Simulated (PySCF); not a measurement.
**C₄H₆ (triplet): electronic structure in real space**

For C₄H₆ (triplet), the scripts below see where an electron leaves and enters, measure its response to a uniform field and analyse its density (charges, bond critical points, surface potential).

Program: PySCF 2.14.0. Level of theory: levels as typed in each script, gas phase, geometry from GFN2-xTB. These are calculated values, not measurements.

### 1 The starting structure

SMILES `[CH]1C[CH]C1`, 10 atoms, charge 0, spin multiplicity 3.

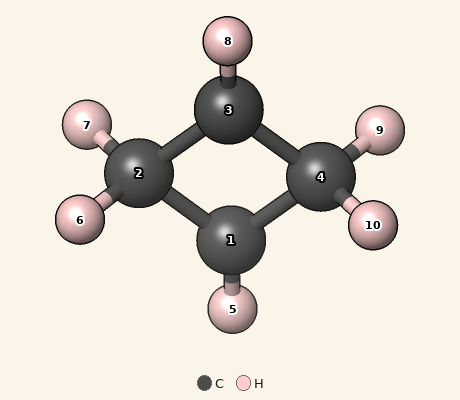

The geometry (carbon dark grey, hydrogen pink); atoms are numbered from 1 in the order of the file.

As a file:

```xyz
10
charge 0, multiplicity 3
C    -0.00001   -1.02073   -0.00003
C    -1.08755    0.00000    0.00000
C    -0.00001    1.02074    0.00003
C     1.08753    0.00000    0.00000
H     0.00016   -2.09078    0.00008
H    -1.75173   -0.00002    0.87893
H    -1.75172    0.00002   -0.87893
H     0.00016    2.09079   -0.00008
H     1.75170   -0.00002   -0.87893
H     1.75170    0.00003    0.87893
```

### 2 Removing and adding an electron (PBE/def2-tzvp)

Contents of input.py:

```python
import numpy as np
from pyscf import gto, scf, dft
from pyscf.scf import atom_ks, atom_hf
from scipy.linalg import block_diag

def solve(mol, dm0=None, hcore=None):
    mf = (dft.UKS if mol.spin else dft.RKS)(mol, xc='pbe')
    mf.grids.level = 3
    mf = mf.density_fit(auxbasis='def2-universal-jkfit')
    mf.conv_tol, mf.max_cycle = 1e-8, 80
    if hcore is not None:
        mf.get_hcore = lambda *args: hcore
    mf.kernel(dm0)
    if not mf.converged:
        mf = mf.newton().run(mf.mo_coeff, mf.mo_occ, max_cycle=30)
    assert mf.converged, 'SCF not converged'
    return mf

mol = gto.M(atom='''
C     -0.00001    -1.02073    -0.00003
C     -1.08755     0.00000     0.00000
C     -0.00001     1.02074     0.00003
C      1.08753     0.00000     0.00000
H      0.00016    -2.09078     0.00008
H     -1.75173    -0.00002     0.87893
H     -1.75172     0.00002    -0.87893
H      0.00016     2.09079    -0.00008
H      1.75170    -0.00002    -0.87893
H      1.75170     0.00003     0.87893
''', basis='def2-tzvp', charge=0, spin=2, verbose=4)
mf = solve(mol)
out = dict(e0=mf.e_tot, dm0=mf.make_rdm1(), c=mf.mo_coeff, occ=mf.mo_occ, eps=mf.mo_energy)
for name, dq, spin in [('cation', 1, 1), ('anion', -1, 1)]:
    ion = mol.copy().set(charge=mol.charge + dq, spin=spin).build()
    mi = solve(ion)
    if spin and dq > 0 and mol.nao < 130:
        c, _, stable, _ = mi.stability(return_status=True)
        if not stable:
            mi = solve(ion, mi.make_rdm1(c, mi.mo_occ))
    print(name, 'vertical energy change / eV', (mi.e_tot - mf.e_tot) * 27.211386)
    out.update({'e_' + name: mi.e_tot, 'dm_' + name: mi.make_rdm1(), 's2_' + name: mi.spin_square()[0], 'eps_' + name: mi.mo_energy, 'occ_' + name: mi.mo_occ})
# spherically averaged free atoms, for the promolecule
atm = atom_ks.get_atm_nrks(mol, xc='pbe')
pro = block_diag(*[(atm[a[0]][2] * atm[a[0]][3]) @ atm[a[0]][2].T for a in mol._atom])
np.savez('result.npz', pro=pro, **out)
```

On the command line:

```sh
OMP_NUM_THREADS=1 python input.py
```

Log:

```text
[ENV] PYSCF_TMPDIR <dir>
[ENV] PYSCF_MAX_MEMORY 1375
[INPUT] verbose = 4
[INPUT] num. atoms = 10
[INPUT] num. electrons = 30
[INPUT] charge = 0
[INPUT] spin (= nelec alpha-beta = 2S) = 2
[INPUT] symmetry False subgroup None
[INPUT] Mole.unit = angstrom
[INPUT] Symbol           X                Y                Z      unit          X                Y                Z       unit  Magmom
[INPUT]  1 C     -0.000010000000  -1.020730000000  -0.000030000000 AA   -0.000018897261  -1.928900147127  -0.000056691784 Bohr   0.0
[INPUT]  2 C     -1.087550000000   0.000000000000   0.000000000000 AA   -2.055171646771   0.000000000000   0.000000000000 Bohr   0.0
[INPUT]  3 C     -0.000010000000   1.020740000000   0.000030000000 AA   -0.000018897261   1.928919044389   0.000056691784 Bohr   0.0
[INPUT]  4 C      1.087530000000   0.000000000000   0.000000000000 AA    2.055133852248   0.000000000000   0.000000000000 Bohr   0.0
[INPUT]  5 H      0.000160000000  -2.090780000000   0.000080000000 AA    0.000302356180  -3.951001586718   0.000151178090 Bohr   0.0
[INPUT]  6 H     -1.751730000000  -0.000020000000   0.878930000000 AA   -3.310289944184  -0.000037794522   1.660936982664 Bohr   0.0
[INPUT]  7 H     -1.751720000000   0.000020000000  -0.878930000000 AA   -3.310271046923   0.000037794522  -1.660936982664 Bohr   0.0
[INPUT]  8 H      0.000160000000   2.090790000000  -0.000080000000 AA    0.000302356180   3.951020483979  -0.000151178090 Bohr   0.0
[INPUT]  9 H      1.751700000000  -0.000020000000  -0.878930000000 AA    3.310233252401  -0.000037794522  -1.660936982664 Bohr   0.0
[INPUT] 10 H      1.751700000000   0.000030000000   0.878930000000 AA    3.310233252401   0.000056691784   1.660936982664 Bohr   0.0

nuclear repulsion = 112.61829522237
number of shells = 68
number of NR pGTOs = 232
number of NR cGTOs = 160
basis = def2-tzvp
ecp = {}

******** <class 'pyscf.df.df_jk.DFUKS'> ********
method = DFUKS
initial guess = minao
damping factor = 0
level_shift factor = 0
DIIS = <class 'pyscf.scf.diis.CDIIS'>
diis_start_cycle = 1
diis_space = 8
diis_damp = 0
SCF conv_tol = 1e-08
SCF conv_tol_grad = None
SCF max_cycles = 80
direct_scf = False
number electrons alpha = 16  beta = 14
XC library pyscf.dft.libxc version 7.0.0
    S. Lehtola, C. Steigemann, M. J.T. Oliveira, and M. A.L. Marques.,  SoftwareX 7, 1–5 (2018)
XC functionals = pbe
    J. P. Perdew, K. Burke, and M. Ernzerhof.,  Phys. Rev. Lett. 77, 3865 (1996)
    J. P. Perdew, K. Burke, and M. Ernzerhof.,  Phys. Rev. Lett. 78, 1396 (1997)
    J. P. Perdew, K. Burke, and M. Ernzerhof.,  Phys. Rev. Lett. 77, 3865 (1996)
    J. P. Perdew, K. Burke, and M. Ernzerhof.,  Phys. Rev. Lett. 78, 1396 (1997)
radial grids:
    Treutler-Ahlrichs [JCP 102, 346 (1995); DOI:10.1063/1.469408] (M4) radial grids

becke partition: Becke, JCP 88, 2547 (1988); DOI:10.1063/1.454033
pruning grids: <function nwchem_prune at 0x75618478f600>
grids dens level: 3
symmetrized grids: False
atomic radii adjust function: <function treutler_atomic_radii_adjust at 0x75618478fba0>
small_rho_cutoff = 0
Set gradient conv threshold to 0.0001
tot grids = 115320
init E= -156.023479418392
[... the frontier-level lines of each cycle are left out ...]


cycle= 1 E= -155.653809039644  delta_E= 0.37  |g|= 0.323  |ddm|= 1.68
cycle= 2 E= -155.565502516422  delta_E= 0.0883  |g|= 0.523  |ddm|= 0.854
cycle= 3 E= -155.712664090276  delta_E= -0.147  |g|= 0.0328  |ddm|= 0.59
cycle= 4 E= -155.713088469633  delta_E= -0.000424  |g|= 0.0184  |ddm|= 0.044
cycle= 5 E= -155.713222103006  delta_E= -0.000134  |g|= 0.00803  |ddm|= 0.0176
cycle= 6 E= -155.713254314738  delta_E= -3.22e-05  |g|= 0.00128  |ddm|= 0.00709
cycle= 7 E= -155.713255568097  delta_E= -1.25e-06  |g|= 0.000183  |ddm|= 0.00223
cycle= 8 E= -155.71325560367  delta_E= -3.56e-08  |g|= 3.61e-05  |ddm|= 0.000459
cycle= 9 E= -155.713255604734  delta_E= -1.06e-09  |g|= 6.31e-06  |ddm|= 7.84e-05
Extra cycle  E= -155.71325560474  delta_E= -5.63e-12  |g|= 7e-06  |ddm|= 1.84e-05
converged SCF energy = -155.71325560474  <S^2> = 2.0087988  2S+1 = 3.0058601

******** <class 'pyscf.df.df_jk.DFUKS'> ********
method = DFUKS
initial guess = minao
damping factor = 0
level_shift factor = 0
DIIS = <class 'pyscf.scf.diis.CDIIS'>
diis_start_cycle = 1
diis_space = 8
diis_damp = 0
SCF conv_tol = 1e-08
SCF conv_tol_grad = None
SCF max_cycles = 80
direct_scf = False
number electrons alpha = 15  beta = 14
XC library pyscf.dft.libxc version 7.0.0
    S. Lehtola, C. Steigemann, M. J.T. Oliveira, and M. A.L. Marques.,  SoftwareX 7, 1–5 (2018)
XC functionals = pbe
    J. P. Perdew, K. Burke, and M. Ernzerhof.,  Phys. Rev. Lett. 77, 3865 (1996)
    J. P. Perdew, K. Burke, and M. Ernzerhof.,  Phys. Rev. Lett. 78, 1396 (1997)
    J. P. Perdew, K. Burke, and M. Ernzerhof.,  Phys. Rev. Lett. 77, 3865 (1996)
    J. P. Perdew, K. Burke, and M. Ernzerhof.,  Phys. Rev. Lett. 78, 1396 (1997)
radial grids:
    Treutler-Ahlrichs [JCP 102, 346 (1995); DOI:10.1063/1.469408] (M4) radial grids

becke partition: Becke, JCP 88, 2547 (1988); DOI:10.1063/1.454033
pruning grids: <function nwchem_prune at 0x75618478f600>
grids dens level: 3
symmetrized grids: False
atomic radii adjust function: <function treutler_atomic_radii_adjust at 0x75618478fba0>
small_rho_cutoff = 0
Set gradient conv threshold to 0.0001
tot grids = 115320
init E= -156.023479418392


cycle= 1 E= -155.425127367437  delta_E= 0.598  |g|= 0.202  |ddm|= 1.63
cycle= 2 E= -155.413196455818  delta_E= 0.0119  |g|= 0.253  |ddm|= 0.304
...
cycle= 11 E= -155.694080123876  delta_E= -4.77e-07  |g|= 0.00152  |ddm|= 0.00148
cycle= 12 E= -155.694081291621  delta_E= -1.17e-06  |g|= 0.000714  |ddm|= 0.00182
cycle= 13 E= -155.694081583415  delta_E= -2.92e-07  |g|= 0.000245  |ddm|= 0.00109
cycle= 14 E= -155.694081618994  delta_E= -3.56e-08  |g|= 7.6e-05  |ddm|= 0.000733
cycle= 15 E= -155.694081621034  delta_E= -2.04e-09  |g|= 4.95e-05  |ddm|= 5.97e-05
Extra cycle  E= -155.694080843141  delta_E= 7.78e-07  |g|= 0.00109  |ddm|= 0.00276
SCF not converged.
SCF energy = -155.694080843141 after 80 cycles  <S^2> = 0.75660048  2S+1 = 2.0065896

******** <class 'pyscf.soscf.newton_ah.SecondOrderDFUKS'> ********
method = SecondOrderDFUKS
initial guess = minao
damping factor = 0
level_shift factor = 0
DIIS = <class 'pyscf.scf.diis.CDIIS'>
diis_start_cycle = 1
diis_space = 8
diis_damp = 0
SCF conv_tol = 1e-08
SCF conv_tol_grad = None
SCF max_cycles = 30
direct_scf = False
number electrons alpha = 16  beta = 15
XC library pyscf.dft.libxc version 7.0.0
    S. Lehtola, C. Steigemann, M. J.T. Oliveira, and M. A.L. Marques.,  SoftwareX 7, 1–5 (2018)
XC functionals = pbe
    J. P. Perdew, K. Burke, and M. Ernzerhof.,  Phys. Rev. Lett. 77, 3865 (1996)
    J. P. Perdew, K. Burke, and M. Ernzerhof.,  Phys. Rev. Lett. 78, 1396 (1997)
    J. P. Perdew, K. Burke, and M. Ernzerhof.,  Phys. Rev. Lett. 77, 3865 (1996)
    J. P. Perdew, K. Burke, and M. Ernzerhof.,  Phys. Rev. Lett. 78, 1396 (1997)
radial grids:
    Treutler-Ahlrichs [JCP 102, 346 (1995); DOI:10.1063/1.469408] (M4) radial grids

becke partition: Becke, JCP 88, 2547 (1988); DOI:10.1063/1.454033
pruning grids: <function nwchem_prune at 0x75618478f600>
grids dens level: 3
symmetrized grids: False
atomic radii adjust function: <function treutler_atomic_radii_adjust at 0x75618478fba0>
small_rho_cutoff = 0
******** <class 'pyscf.df.df_jk.DFUKS'> Newton solver flags ********
SCF tol = 1e-08
conv_tol_grad = None
max. SCF cycles = 30
direct_scf = False
max_cycle_inner = 12
max_stepsize = 0.05
ah_start_tol = 1e+09
ah_level_shift = 0
ah_conv_tol = 1e-12
ah_lindep = 1e-14
ah_start_cycle = 1
ah_max_cycle = 40
ah_grad_trust_region = 2.5
kf_interval = 4
kf_trust_region = 5
canonicalization = True
Set conv_tol_grad to 0.0001
Initial guess E= -155.694080843141  |g|= 0.0010877
macro= 0  E= -155.694081622171  delta_E= -7.7903e-07  |g|= 0.0010877  1 KF 3 JK
macro= 1  E= -155.694081622171  delta_E= 5.68434e-14  |g|= 2.18395e-05  1 KF 2 JK
Canonicalize SCF orbitals
macro X = 2  E=-155.694081622171  |g|= 2.18395e-05  total 3 KF 8 JK
converged SCF energy = -155.694081622171  <S^2> = 0.75660051  2S+1 = 2.0065897
anion vertical energy change / eV 0.5217506408280422
Spherically averaged atomic KS for {'H', 'C'}

******** <class 'pyscf.scf.atom_ks.AtomSphAverageRKS'> ********
method = AtomSphAverageRKS
initial guess = vsap
damping factor = 0
level_shift factor = 0
diis_start_cycle = 1
diis_space = 12
SCF conv_tol = 1e-09
SCF conv_tol_grad = None
SCF max_cycles = 50
direct_scf = True
direct_scf_tol = 1e-13
XC library pyscf.dft.libxc version 7.0.0
    S. Lehtola, C. Steigemann, M. J.T. Oliveira, and M. A.L. Marques.,  SoftwareX 7, 1–5 (2018)
XC functionals = pbe
    J. P. Perdew, K. Burke, and M. Ernzerhof.,  Phys. Rev. Lett. 77, 3865 (1996)
    J. P. Perdew, K. Burke, and M. Ernzerhof.,  Phys. Rev. Lett. 78, 1396 (1997)
    J. P. Perdew, K. Burke, and M. Ernzerhof.,  Phys. Rev. Lett. 77, 3865 (1996)
    J. P. Perdew, K. Burke, and M. Ernzerhof.,  Phys. Rev. Lett. 78, 1396 (1997)
radial grids:
    Treutler-Ahlrichs [JCP 102, 346 (1995); DOI:10.1063/1.469408] (M4) radial grids

becke partition: Becke, JCP 88, 2547 (1988); DOI:10.1063/1.454033
pruning grids: <function nwchem_prune at 0x75618478f600>
grids dens level: 3
symmetrized grids: False
atomic radii adjust function: <function treutler_atomic_radii_adjust at 0x75618478fba0>
User specified grid scheme (100, 434)
small_rho_cutoff = 0
Set gradient conv threshold to 3.16228e-05
tot grids = 24752
init E= 74.9260464089425
cycle= 1 E= 74.899874905378  delta_E= -0.0262  |g|=    0  |ddm|= 0.673
cycle= 2 E= 74.891563971955  delta_E= -0.00831  |g|=    0  |ddm|= 0.448
cycle= 3 E= 74.873360184483  delta_E= -0.0182  |g|=    0  |ddm|= 0.228
cycle= 4 E= 74.8732720522664  delta_E= -8.81e-05  |g|=    0  |ddm|= 0.0427
cycle= 5 E= 74.8731165865214  delta_E= -0.000155  |g|=    0  |ddm|= 0.0212
cycle= 6 E= 74.8731156816202  delta_E= -9.05e-07  |g|=    0  |ddm|= 0.00426
cycle= 7 E= 74.8731141160416  delta_E= -1.57e-06  |g|=    0  |ddm|= 0.00213
cycle= 8 E= 74.8731141068147  delta_E= -9.23e-09  |g|=    0  |ddm|= 0.00043
cycle= 9 E= 74.8731140908861  delta_E= -1.59e-08  |g|=    0  |ddm|= 0.000215
cycle= 10 E= 74.873114090792  delta_E= -9.41e-11  |g|=    0  |ddm|= 4.34e-05
Extra cycle  E= 74.8731140907321  delta_E= -5.99e-11  |g|=    0  |ddm|= 3.46e-05
Atomic HF for atom  C  converged. SCF energy = 74.8731140907321

******** <class 'pyscf.scf.atom_ks.AtomSphAverageRKS'> ********
method = AtomSphAverageRKS
initial guess = vsap
damping factor = 0
level_shift factor = 0
diis_start_cycle = 1
diis_space = 12
SCF conv_tol = 1e-09
SCF conv_tol_grad = None
SCF max_cycles = 50
direct_scf = True
direct_scf_tol = 1e-13
XC library pyscf.dft.libxc version 7.0.0
    S. Lehtola, C. Steigemann, M. J.T. Oliveira, and M. A.L. Marques.,  SoftwareX 7, 1–5 (2018)
XC functionals = pbe
    J. P. Perdew, K. Burke, and M. Ernzerhof.,  Phys. Rev. Lett. 77, 3865 (1996)
    J. P. Perdew, K. Burke, and M. Ernzerhof.,  Phys. Rev. Lett. 78, 1396 (1997)
    J. P. Perdew, K. Burke, and M. Ernzerhof.,  Phys. Rev. Lett. 77, 3865 (1996)
    J. P. Perdew, K. Burke, and M. Ernzerhof.,  Phys. Rev. Lett. 78, 1396 (1997)
radial grids:
    Treutler-Ahlrichs [JCP 102, 346 (1995); DOI:10.1063/1.469408] (M4) radial grids

becke partition: Becke, JCP 88, 2547 (1988); DOI:10.1063/1.454033
pruning grids: <function nwchem_prune at 0x75618478f600>
grids dens level: 3
symmetrized grids: False
atomic radii adjust function: <function treutler_atomic_radii_adjust at 0x75618478fba0>
User specified grid scheme (100, 434)
small_rho_cutoff = 0
Set gradient conv threshold to 3.16228e-05
tot grids = 26240
init E= 112.174328822495
cycle= 1 E= 112.16032766643  delta_E= -0.014  |g|=    0  |ddm|= 0.335
cycle= 2 E= 112.159951284948  delta_E= -0.000376  |g|=    0  |ddm|= 0.0516
cycle= 3 E= 112.159937336517  delta_E= -1.39e-05  |g|=    0  |ddm|= 0.0102
cycle= 4 E= 112.159936838773  delta_E= -4.98e-07  |g|=    0  |ddm|= 0.00191
cycle= 5 E= 112.159936820875  delta_E= -1.79e-08  |g|=    0  |ddm|= 0.000363
cycle= 6 E= 112.159936820232  delta_E= -6.43e-10  |g|=    0  |ddm|= 6.87e-05
Extra cycle  E= 112.159936820209  delta_E= -2.31e-11  |g|=    0  |ddm|= 1.3e-05
Atomic HF for atom  H  converged. SCF energy = 112.159936820209
```

It took 1.7 min on 1 thread of AMD EPYC 7R43 (Zen 3), shared host; peak memory 0.69 GiB.

The free atoms at the end serve only for the promolecule density; their printed energies are not used.

[end of part 1 of 3]
